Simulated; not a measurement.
# WS₂: Seebeck coefficient of electrons by r²SCAN and LDA

Tungstenite (WS₂) (space group R3m, No. 160), a = 3.131 Å and c = 17.899 Å. The same cell, computed in the unnamed code with r²SCAN and LDA; rigid bands, constant relaxation time.

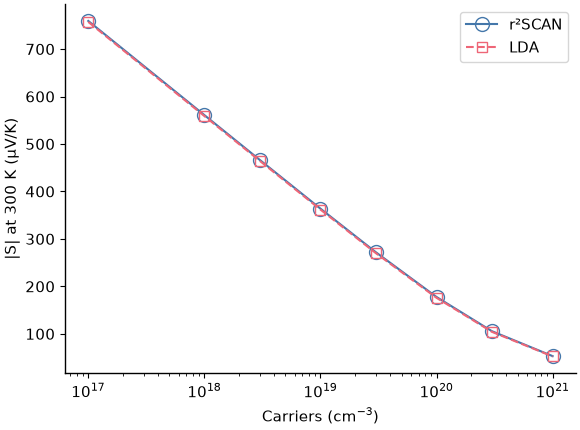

```
functional  gap (eV)  |S| at 10²⁰ cm⁻³ (µV/K)
    r²SCAN      0.95                      178
       LDA      0.77                      176
```

The gap ranges from 0.77 to 0.95 eV, but |S| of electrons at 10²⁰ cm⁻³ differs by only 2 µV/K: with one kind of carrier S depends on the shape of its own band edge, not on the gap. Spin–orbit coupling is left out. WS₂ usually takes another structure.

Measured cost of this study's runs, whether or not they are used above (unnamed code, WS2, 3 atoms, k-mesh 12×12×12), all on 2 threads of AMD EPYC 9R45 (Zen 5), shared host:

| run | level | cutoff | dense mesh | runs | wall time |
| --- | --- | --- | --- | --- | --- |
| SCF | r2SCAN+D4 | 500 eV | – | 2 | 6.5 to 7.1 s each |
| SCF, dense-mesh levels and bands, from a saved state | r2SCAN+D4 | 500 eV | 18×18×18 | 1 | 16 s |
| SCF and states at listed k-points, from a saved state | r2SCAN+D4 | 500 eV | – | 3 | 5.7 to 8.2 s each |
| SCF | LDA+D4 | 420 eV | – | 1 | 2.4 s |
| SCF, dense-mesh levels and bands, from a saved state | LDA+D4 | 420 eV | 18×18×18 | 1 | 8 s |
| SCF and states at listed k-points, from a saved state | LDA+D4 | 420 eV | – | 3 | 2.5 to 3.8 s each |
